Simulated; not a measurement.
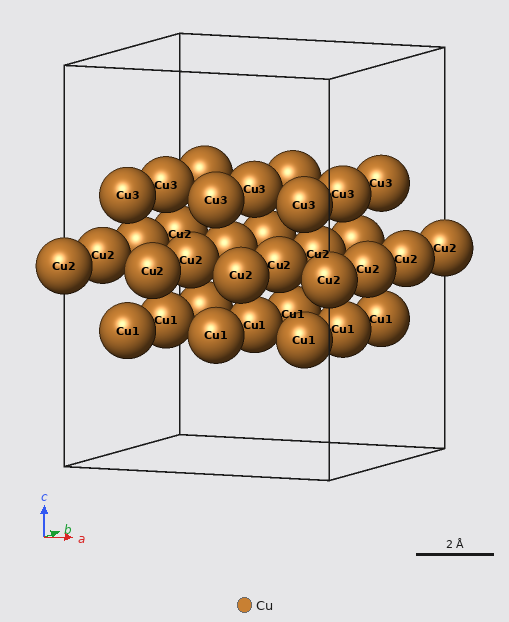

The input geometry (spheres-only view of the 3 × 3 repeat of the cell, with the vacuum cut short, seen slightly off an axis; atoms are numbered from 1 in the order of the input).

**Cu: geometry relaxation**

System: Cu (slab, 3 atoms in the cell).
Method: DFT PBE+D3(BJ), scalar-relativistic, plane waves, PAW, PAW set soft_1, no spin polarisation.

The structure derives from an entry of the Crystallography Open Database. The input holds or restrains some coordinates. Figures and captions count atoms from 1; the log counts them from 0 in places.

Input:
```yaml
crystal:
  lattice:
    - [2.5189143994, 0.0, 0.0]
    - [0.0, 2.5189143994, 0.0]
    - [0.0, 0.0, 17.5622829061]
  atoms:
    - { symbol: Cu, position: [0.5, 0.5, 0.3985814394] }
    - { symbol: Cu, position: [0.0, 0.0, 0.5] }
    - { symbol: Cu, position: [0.5, 0.5, 0.6014185606] }
basis:
  ecutwfc: 420
kpoints:
  mp_grid: { grid: [11, 11, 1] }
hamiltonian:
  xc: pbe
  pseudopotentials: { kind: paw, paw: { folder: soft_1 } }
  dispersion: d3bj
scf:
  occupations: { method: gaussian, width: 0.1 }
output:
  forces: true
  eigenvalues: true
relax:
  adjacent_minimum: "off"
  f_tol: 0.03
  max_steps: 50
  constraints: [{ sites: [0] }]
efield:
  axis: 3
  dipole_correction: true
  ramp_width: 0.04
```

Hardware: 4 threads of Arm Neoverse V1, 24 GiB of memory available, shared host.

Launched with:
```bash
dft run input.yaml --threads 4 --pin off --max-ram 12288MiB --backend cpu --events-out ev --progress --plain --runs-dir out
```

What the program printed:
```
Engine: dft, aarch64-unknown-linux-gnu
Pseudopotentials: kind: paw
Pseudopotential: Cu, paw, valence charge 19, recommended cutoff 420 eV (normal), [file]
Functional definition: PBE
  parameter kappa = 0.804
  parameter beta = 0.06672455060314922
  exchange = pbe_x(kappa = kappa, mu = beta*pi^2/3)
  correlation = pbe_c(beta = beta)
Crystal: 3 atoms, lattice volume = 111.431 Å³
Basis set: ecut = 420 eV, 2163 PW (Γ), exchange–correlation on 36×36×240 points (8 copies of the dense FFT grid, shifted against one another)
Bands: 35, of which v1, the nominal top of the filled ones, is band 29 counted from 1 (28 counted from 0)
Symmetry: 8 space group operations
k-points: 21 of 121
Non-local potential: Cu, projectors of the file, l = 0: 3, l = 1: 2, l = 2: 3, l = 3: 1
PAW form: soft (Blöchl's): semilocal exchange-correlation on the pseudo side does not see the compensation charge
PAW one-centre angular grid: Cu, 590 points (default); XC on 64 Gauss nodes
Initial density: superposition of atomic densities (neutral atoms: chi_scale 0, normalization atom)
Initial wavefunctions: pseudopotential atomic-orbital guess
Functional: x = pbe(κ = 0.804, μ = 0.2195149727645171), c = pbe(β = 0.06672455060314922)
SCF iter   1: F=—  HF=-19877.720538 eV  |F-HF|=—  |Δ(HF+E_count)|=         —  Δρ=1.35e-1  dr2=1.24e1  ethr=3.10e-3  p=0.000 e·Å  D=4.12e-14 V/Å  ΔV_dip=-0.00 eV  dr2_dipole=1.43e-7  V_vac-E_F(+/−)=4.44/4.44 eV  ⟨swp⟩=7.6  Hψ=3318  notcnv=0
efield: sawtooth ramp at fractional position 0.9800 (placed from the atoms, in the widest stretch of the axis that holds none; the zero of the levels goes with the place), width 0.0400; the density the first Hamiltonian is built on has a dipole p = 0.000 e·Å; the dipole correction subtracts the counter field D = 4.12e-14 V/Å, which shifts the + side's vacuum level by -0.00 eV against the − side's; the planar-averaged density in the ramp window peaks in size at 6.7e-5 e/Å³
preconditioner: auto → LDOS  [metal: Δε(μ)=0.060 eV  Ē_g=7.581 eV  σ=0.100 eV  W_gap=0.32  n_scr=12 (ndim 8)  ℏωp=20.2 eV  f_vac=0.622  D(μ)=2.21/eV (n_scr^D=10)  β→1.0]
SCF iter   2: F=—  HF=-19886.917052 eV  |F-HF|=—  |Δ(HF+E_count)|=    9.20e0  Δρ=2.38e-1  dr2=3.68e1  ethr=3.10e-3  p=0.000 e·Å  D=1.31e-4 V/Å  ΔV_dip=-0.00 eV  dr2_dipole=5.72e-7  V_vac-E_F(+/−)=3.03/3.03 eV  ⟨swp⟩=4.2  Hψ=2302  notcnv=0  defer=29  recentre
SCF iter   3: F=—  HF=-19875.635712 eV  |F-HF|=—  |Δ(HF+E_count)|=    1.13e1  Δρ=3.54e-2  dr2=9.72e-1  ethr=3.10e-3  p=0.000 e·Å  D=2.37e-5 V/Å  ΔV_dip=-0.00 eV  dr2_dipole=9.70e-8  V_vac-E_F(+/−)=5.06/5.06 eV  ⟨swp⟩=3.9  Hψ=2054  notcnv=0  defer=40
SCF iter   4: F=—  HF=-19875.468238 eV  |F-HF|=—  |Δ(HF+E_count)|=   1.67e-1  Δρ=1.30e-2  dr2=1.17e-1  ethr=1.71e-3  p=0.000 e·Å  D=1.25e-5 V/Å  ΔV_dip=-0.00 eV  dr2_dipole=8.61e-9  V_vac-E_F(+/−)=4.76/4.76 eV  ⟨swp⟩=2.2  Hψ=1333  notcnv=0  defer=33
SCF iter   5: F=—  HF=-19875.445371 eV  |F-HF|=—  |Δ(HF+E_count)|=   2.29e-2  Δρ=4.14e-3  dr2=1.61e-2  ethr=2.06e-4  p=0.000 e·Å  D=1.09e-5 V/Å  ΔV_dip=-0.00 eV  dr2_dipole=8.42e-9  V_vac-E_F(+/−)=4.84/4.84 eV  ⟨swp⟩=2.0  Hψ=1276  notcnv=0  defer=35
SCF iter   6: F=—  HF=-19875.449525 eV  |F-HF|=—  |Δ(HF+E_count)|=   4.15e-3  Δρ=7.83e-4  dr2=6.57e-4  ethr=2.83e-5  p=0.000 e·Å  D=9.60e-6 V/Å  ΔV_dip=-0.00 eV  dr2_dipole=1.53e-9  V_vac-E_F(+/−)=4.70/4.70 eV  ⟨swp⟩=2.0  Hψ=1125  notcnv=0  defer=35
SCF iter   7: F=—  HF=-19875.449965 eV  |F-HF|=—  |Δ(HF+E_count)|=   4.40e-4  Δρ=1.71e-4  dr2=4.36e-5  ethr=1.15e-6  p=-0.000 e·Å  D=-4.50e-6 V/Å  ΔV_dip=0.00 eV  dr2_dipole=6.55e-10  V_vac-E_F(+/−)=4.65/4.65 eV  ⟨swp⟩=2.0  Hψ=1133  notcnv=0  defer=35
SCF iter   8: F=-19875.449993 eV  HF=-19875.449995 eV  |F-HF|=2.20e-6  |Δ(HF+E_count)|=   3.06e-5  Δρ=7.08e-5  dr2=6.20e-6  ethr=3.95e-8  p=0.000 e·Å  D=1.88e-5 V/Å  ΔV_dip=-0.00 eV  dr2_dipole=9.70e-10  V_vac-E_F(+/−)=4.63/4.63 eV  ⟨swp⟩=11.9  Hψ=3689  notcnv=0
WARN: efield: at this solve's end the planar-averaged density reaches 6.66e-5 e/Å³ inside the ramp window [0.9231, 0.0769] (bound 1e-5 e/Å³), and -6.62e-5 e/Å³ on another of its planes; by the running means of the window's planes the mean density over a ramp is at most 1.46e-5 e/Å³, which is held to the bound (the quickstart, § The vacuum guard, A window that rings); the window's nearer edge stands 5.65 Å from this solve's nearest atom along the axis. Its work functions, free energy, forces, stress, dipole, levels and responses can be off, and this figure does not tell by how much. A short vacuum, a low `basis.ecutwfc` or `basis.ecutrho_ratio` and negative occupations (`scf.occupations.method`) can put density there. See the manual's quickstart, § The vacuum guard
SCF 1 converged in 8 iterations: F = -19875.449993 eV  dr2 = 6.20e-6
  greatest PAW one-centre occupation: 1.000 electrons in one spin orbital (limit 2), on the Cu atom at site 2 (counted from 0), in its partial waves of l = 0
relax step   1: F+E_penalty+E_count = -19875.44999318 eV  Δ(F+E_penalty+E_count) = +0.000e0 eV  max|allowed force component| = 1.205e-2 eV/Å  Δτ_max = 0.0000 Å  (8 SCF iters, dr2 threshold 2.25e-5 eV, accepted)
Initial density: handed on by an earlier stage of this run
Initial wavefunctions: those handed on with the density
iter 1 solved again at ethr=1.08e-8 eV; its pass at ethr=3.10e-3 eV (dr2=6.18e-6 eV) is discarded
SCF iter   1: F=—  HF=-19875.449968 eV  |F-HF|=—  |Δ(HF+E_count)|=         —  Δρ=7.07e-5  dr2=6.18e-6  ethr=1.08e-8  p=0.000 e·Å  D=1.88e-5 V/Å  ΔV_dip=-0.00 eV  dr2_dipole=9.56e-10  V_vac-E_F(+/−)=4.63/4.63 eV  ⟨swp⟩=1.0  Hψ=1974  notcnv=0
efield: sawtooth ramp at fractional position 0.9800 (handed on by an earlier solve), width 0.0400; the density the first Hamiltonian is built on has a dipole p = 0.000 e·Å; the dipole correction subtracts the counter field D = 1.88e-5 V/Å, which shifts the + side's vacuum level by -0.00 eV against the − side's; the planar-averaged density in the ramp window peaks in size at 6.8e-5 e/Å³
preconditioner: auto → LDOS  [metal: Δε(μ)=0.049 eV  Ē_g=8.302 eV  σ=0.100 eV  W_gap=0.27  n_scr=12 (ndim 8)  ℏωp=20.2 eV  f_vac=0.623  D(μ)=1.24/eV (n_scr^D=6)  β→1.0]
SCF iter   2: F=—  HF=-19875.450001 eV  |F-HF|=—  |Δ(HF+E_count)|=   3.27e-5  Δρ=1.86e-4  dr2=2.21e-5  ethr=1.08e-8  p=-0.000 e·Å  D=-5.33e-5 V/Å  ΔV_dip=0.00 eV  dr2_dipole=1.10e-8  V_vac-E_F(+/−)=4.63/4.63 eV  ⟨swp⟩=2.0  Hψ=1264  notcnv=0
SCF iter   3: F=—  HF=-19875.449998 eV  |F-HF|=—  |Δ(HF+E_count)|=   3.07e-6  Δρ=7.24e-5  dr2=3.52e-6  ethr=1.08e-8  p=0.000 e·Å  D=2.01e-5 V/Å  ΔV_dip=-0.00 eV  dr2_dipole=2.20e-9  V_vac-E_F(+/−)=4.63/4.63 eV  ⟨swp⟩=2.0  Hψ=1283  notcnv=0
SCF iter   4: F=—  HF=-19875.449998 eV  |F-HF|=—  |Δ(HF+E_count)|=   3.52e-7  Δρ=2.24e-5  dr2=4.67e-7  ethr=6.17e-9  p=0.000 e·Å  D=3.43e-6 V/Å  ΔV_dip=-0.00 eV  dr2_dipole=7.56e-12  V_vac-E_F(+/−)=4.63/4.63 eV  ⟨swp⟩=2.0  Hψ=989  notcnv=0
iter 5 did not close the SCF: its close was put off until two iterations running show no level that it waits for move by more than its bar (scf_convergence_deferred on its scf_iter line)
SCF iter   5: F=-19875.449997 eV  HF=-19875.449997 eV  |F-HF|=6.69e-9  |Δ(HF+E_count)|=   6.14e-8  Δρ=8.54e-6  dr2=4.45e-8  ethr=1.75e-10  p=0.000 e·Å  D=9.33e-7 V/Å  ΔV_dip=-0.00 eV  dr2_dipole=3.38e-12  V_vac-E_F(+/−)=4.63/4.63 eV  ⟨swp⟩=7.8  Hψ=3365  notcnv=0
iter 6 did not close the SCF: its close was put off until two iterations running show no level that it waits for move by more than its bar (scf_convergence_deferred on its scf_iter line)
SCF iter   6: F=-19875.449998 eV  HF=-19875.449997 eV  |F-HF|=1.80e-8  |Δ(HF+E_count)|=   2.52e-8  Δρ=1.68e-6  dr2=2.04e-9  ethr=7.81e-11  p=0.000 e·Å  D=3.18e-7 V/Å  ΔV_dip=-0.00 eV  dr2_dipole=1.31e-13  V_vac-E_F(+/−)=4.63/4.63 eV  ⟨swp⟩=4.6  Hψ=2746  notcnv=0
SCF iter   7: F=-19875.449998 eV  HF=-19875.449998 eV  |F-HF|=2.40e-9  |Δ(HF+E_count)|=   1.87e-8  Δρ=2.28e-6  dr2=3.23e-9  ethr=3.58e-12  p=-0.000 e·Å  D=-2.83e-7 V/Å  ΔV_dip=0.00 eV  dr2_dipole=3.63e-13  V_vac-E_F(+/−)=4.63/4.63 eV  ⟨swp⟩=4.0  Hψ=2536  notcnv=0
WARN: efield: at this solve's end the planar-averaged density reaches 6.66e-5 e/Å³ inside the ramp window [0.9231, 0.0769] (bound 1e-5 e/Å³), and -6.62e-5 e/Å³ on another of its planes; by the running means of the window's planes the mean density over a ramp is at most 1.46e-5 e/Å³, which is held to the bound (the quickstart, § The vacuum guard, A window that rings); the window's nearer edge stands 5.65 Å from this solve's nearest atom along the axis. Its work functions, free energy, forces, stress, dipole, levels and responses can be off, and this figure does not tell by how much. A short vacuum, a low `basis.ecutwfc` or `basis.ecutrho_ratio` and negative occupations (`scf.occupations.method`) can put density there. See the manual's quickstart, § The vacuum guard
SCF 2 converged in 7 iterations: F = -19875.449998 eV  dr2 = 3.23e-9
  greatest PAW one-centre occupation: 1.000 electrons in one spin orbital (limit 2), on the Cu atom at site 0 (counted from 0), in its partial waves of l = 0
relax step   2: F+E_penalty+E_count = -19875.44999751 eV  Δ(F+E_penalty+E_count) = -4.327e-6 eV  max|allowed force component| = 1.180e-2 eV/Å  Δτ_max = 0.0000 Å  (7 SCF iters, accepted)
```

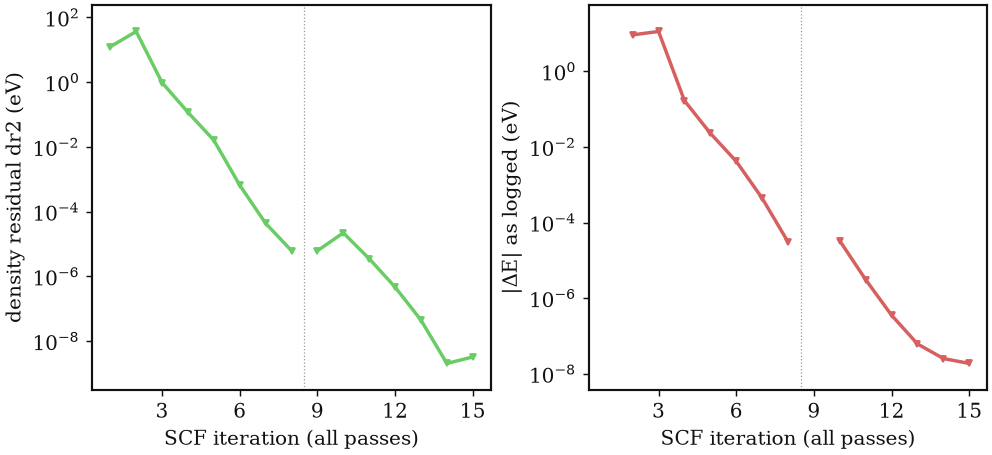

Convergence of the self-consistent field: density residual dr2 and size of the energy change against the SCF iteration. The dotted lines part the SCF passes of the relaxation: geometry steps, rejected trials and re-solves on a re-selected basis. The passes take 8 and 7 iterations.

```
SCF converged after 7 iterations
Free energy (F): -19875.449998 eV
Harris-Foulkes:  -19875.449998 eV  (|F-HF|=2.40e-9)
Internal energy: -19875.443806 eV  (E = F + TS)
E sigma→0 (E₀):  -19875.446902 eV
Entropy (-TS):   -0.006191 eV (-2.064 meV/atom)
Fermi energy:    2.072981 eV
Dipole field:    D = -0.000001 V/Å  (p = -0.000001 e·Å, saw-weighted, corrected)
Work function:   Φ+ = 4.6257 eV   Φ− = 4.6257 eV
Levels:          The Fermi level and band energies are counted from a zero that moves with the ramp; work functions are not
Vacuum region:   at the solve's end the planar-averaged density reaches 6.66e-5 e/Å³ inside the ramp window [0.9231, 0.0769] (bound 1e-5 e/Å³), and -6.62e-5 e/Å³ on another of its planes; by the running means of the window's planes the mean density over a ramp is at most 1.46e-5 e/Å³, which is held to the bound (the quickstart, § The vacuum guard, A window that rings)
--- Per-component energies (eV) ---
  E_band       = -1897.531916
  E_kinetic    = 784.750496
  E_local      = -81430.383432  (includes V_loc(G=0)·N_el)
  E_nonlocal   = 2678.578583
  E_hartree    = 39285.860677
  E_xc         = -204.566255
  E_vxc        = -263.916389  (∫ρ·V_xc dr)
  E_paw        = -5452.480408  (= ΣΔE_a)
  E_vpaw       = -2238.272906  (= ΣTr[D̂ρ^β])
  E_aug_tail   = 0.002738  (compensation charges beyond the density's cutoff)
  E_efield     = 0.000000  (sawtooth field / dipole correction)
  E_vefield    = 0.000000  (∫n·V_field dr)
  E_ewald      = 24463.888583
  E_disp       = -1.094788  (pairwise vdW)
  E_smearing   = -0.006191  (= −TS)
  E_closure    = -0.000000  (closes the sum)
  Σ components = -19875.449998   (vs F -19875.449998, Δ=0.00e0)
--- Forces (eV/Å), atoms counted from 1 ---
  atom   1  Cu    -0.00000000     0.00000000     0.01181779
  atom   2  Cu     0.00000000     0.00000000    -0.00000003
  atom   3  Cu     0.00000000     0.00000000    -0.01180451
  max |Σ_I F_I| component: 1.32e-5 eV/Å
--- Band table (eV; the first three rows and the last of 21) ---
  k-point 0: bands = ["-110.4858", "-110.0438", "-110.0437", "-67.8683", "-67.8220", "-67.8220", "-67.4043", "-67.4043", "-67.4036", "-67.4036", "-67.3967", "-67.3924", "-6.4938", "-3.9473", "-2.6853", "-2.0957", "-1.3163", "-0.9366", "-0.5706", "-0.5706", "-0.2648", "-0.0697", "0.1440", "0.2613", "0.2613", "0.6459", "0.7200", "0.7200", "0.7369", "1.0979", "3.1504", "6.2948", "7.0005", "7.8608", "10.0660"]
  k-point 1: bands = ["-110.4853", "-110.0434", "-110.0432", "-67.8678", "-67.8275", "-67.8216", "-67.4095", "-67.4090", "-67.4039", "-67.4033", "-67.3960", "-67.3922", "-6.2934", "-3.7715", "-2.5656", "-2.0436", "-1.2874", "-0.8883", "-0.6583", "-0.5566", "-0.1720", "-0.0891", "0.0129", "0.0867", "0.3454", "0.5234", "0.5587", "0.6887", "0.7579", "1.4231", "3.5414", "6.4849", "7.2115", "8.0426", "10.2703"]
  k-point 2: bands = ["-110.4841", "-110.0421", "-110.0420", "-67.8663", "-67.8423", "-67.8203", "-67.4235", "-67.4232", "-67.4028", "-67.4023", "-67.3941", "-67.3918", "-5.7098", "-3.3034", "-2.2710", "-1.8838", "-1.1870", "-0.7675", "-0.7550", "-0.5249", "-0.2916", "-0.1907", "-0.1717", "0.0607", "0.3273", "0.3875", "0.4270", "0.6006", "0.7657", "2.0923", "4.4691", "7.0535", "7.8394", "8.5860", "10.8810"]
  k-point 20: bands = ["-110.4743", "-110.0325", "-110.0325", "-67.8824", "-67.8823", "-67.8529", "-67.4638", "-67.4638", "-67.4624", "-67.4623", "-67.3851", "-67.3849", "-2.5331", "-2.1405", "-1.9928", "-1.9785", "-1.5655", "-0.8701", "-0.8552", "0.2379", "0.3442", "0.3569", "0.3651", "0.5976", "0.6395", "1.0082", "1.0470", "4.4499", "5.3551", "7.3547", "8.4967", "10.1818", "10.6177", "11.1135", "11.5588"]
--- Relaxed structure (2 steps of the walk, 2 accepted, 0 SCFs on fresh bases) ---
  F+E_penalty+E_count = -19875.44999751 eV   max|allowed force component| = 1.180e-2 eV/Å
  atoms:
    - { symbol: Cu, position: [0.5, 0.5, 0.39858143940000007] }
    - { symbol: Cu, position: [0.0, 0.0, 0.5] }
    - { symbol: Cu, position: [0.5, 0.5, 0.6014185606000001] }
```

Trajectory as extended XYZ (Å, eV, eV/Å), 2 frames, from step=1 to step=2:
```
3
Lattice="2.5189 0.0000 0.0000 0.0000 2.5189 0.0000 0.0000 0.0000 17.5623" Properties=species:S:1:pos:R:3:forces:R:3 step=1 energy=-19875.44999
Cu    1.2595    1.2595    7.0000    0.0000   0.0000   0.0113
Cu    0.0000    0.0000    8.7811    0.0000   0.0000   0.0000
Cu    1.2595    1.2595   10.5623    0.0000   0.0000  -0.0121
3
Lattice="2.5189 0.0000 0.0000 0.0000 2.5189 0.0000 0.0000 0.0000 17.5623" Properties=species:S:1:pos:R:3:forces:R:3 step=2 energy=-19875.45000
Cu    1.2595    1.2595    7.0000    0.0000   0.0000   0.0118
Cu    0.0000    0.0000    8.7811    0.0000   0.0000   0.0000
Cu    1.2595    1.2595   10.5623    0.0000   0.0000  -0.0118
```

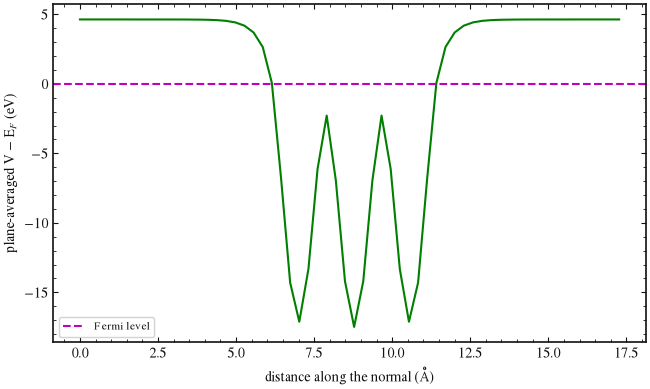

Plane average of the electrostatic potential energy of an electron across the cell, from the Fermi level. The vacuum level lies 4.63 eV above the Fermi level.

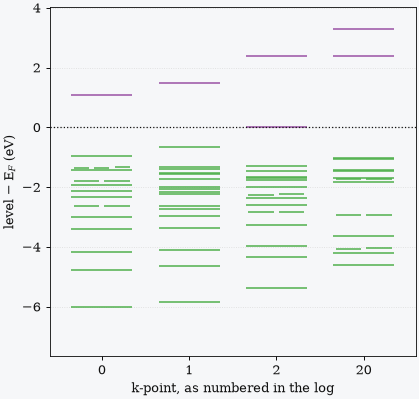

Kohn–Sham levels near the Fermi level (dotted) at the few k-points that the log prints; levels within 0.02 eV of each other stand side by side. The system is metallic on the full mesh.

Summary:

| quantity | value |
| --- | --- |
| outcome | converged under the restraints of the input |
| electrons treated | 57 |
| free energy | −19875.4500 eV |
| work function, top face | 4.63 eV |
| work function, bottom face | 4.63 eV |
| Fermi energy | 2.073 eV |
| gap on the k-point mesh | none (metallic) |
| final volume | 111.43 Å³ |
| work function (upper face) | 4.63 eV |
| largest force (length of the vector) at the end, held atoms and coordinates included | 0.012 eV/Å |
| wall time | 6.4 s (CPU time 23 s) |
| peak memory | 0.41 GiB |

Warnings of the run: the density in the vacuum is higher than it should be, so vacuum levels may be off.
